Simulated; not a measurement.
# CoO: what the fields show

```
CELL_PARAMETERS angstrom
3.20599 0.00000 0.00000
-1.60300 2.77647 0.00000
0.00000 0.00000 15.43639
ATOMIC_POSITIONS crystal
Co 0.66667 0.33333 0.33271
Co 0.33333 0.66667 0.66605
Co 0.00000 0.00000 0.99938
Co 0.33333 0.66667 0.16605
Co 0.00000 0.00000 0.49938
Co 0.66667 0.33333 0.83271
O 0.33333 0.66667 0.04229
O 0.00000 0.00000 0.37562
O 0.66667 0.33333 0.70895
O 0.66667 0.33333 0.20895
O 0.33333 0.66667 0.54229
O 0.00000 0.00000 0.87562
```

Space group R3m; a structure from a database of computed crystals, not necessarily the ambient phase; spin-polarised.

Computed with an electronic-structure code, DFT r2SCAN, scalar-relativistic, plane waves, PAW.

Core electrons are frozen (PAW), and the valence fields are smoothed inside the atomic spheres.

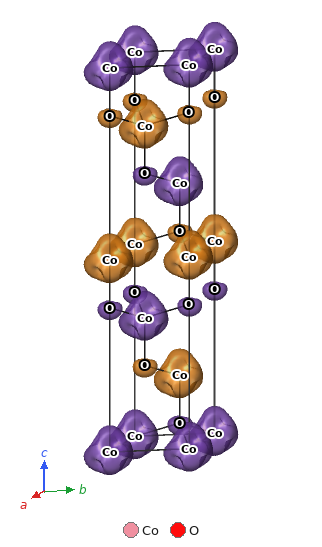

Figure 1. Isosurfaces of the spin density at +0.1 (orange) and −0.1 e/Å³ (purple), seen slightly off an axis. Sticks mark near contacts.

Describe the spin distribution.

The spin density sits on Co: +2.3 μB (×3) and −2.3 μB (×3) in one cell of 12 atoms, with smaller moments on other sites: O (±0.12 μB): antiferromagnetic in this solution, which needn't be the ground state, with some nearest magnetic neighbours parallel and some opposed. The cell of the calculation (4 atoms) carries 0.0 μB of net spin moment.

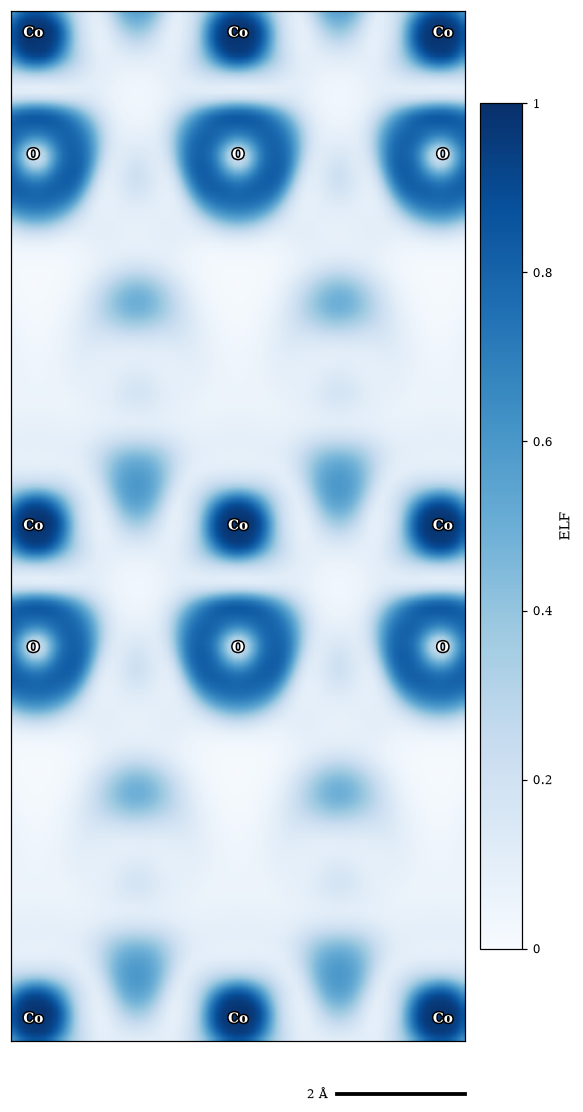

Figure 2. Electron localisation function on the (100) plane of the conventional cell.

Read the bonding off the picture.

- The plane passes through Co and O nuclei.
- Atoms just off the plane (Co, 0.9 Å away and O, 0.9 Å away) can leave unmarked features too.
- Co–O (1.91 Å): the ELF peaks at about 0.85 in the valence shell of O, 0.6 Å from its nucleus, and is about 0.20 at the midpoint (no localised pair shows between them).
- The features right at Co lie inside the PAW spheres, where the map follows smoothed inner orbitals and isn't to be read closely.

Metal or insulator at this level of theory?

It is gapped, with a Kohn–Sham gap of 0.64 eV on the k-point mesh (the band edges may lie off the mesh, which would make the gap smaller).

The r2SCAN single point behind this (4 atoms in its input) needed 2.2 min on 2 threads of Arm Neoverse V1, with a peak memory of 0.93 GiB. Launch command: `dft run input.yaml --threads 2 --pin off --max-ram 5120MiB --backend cpu --events-out ev --progress --plain --runs-dir out`. The host was shared, and the program was a development build.
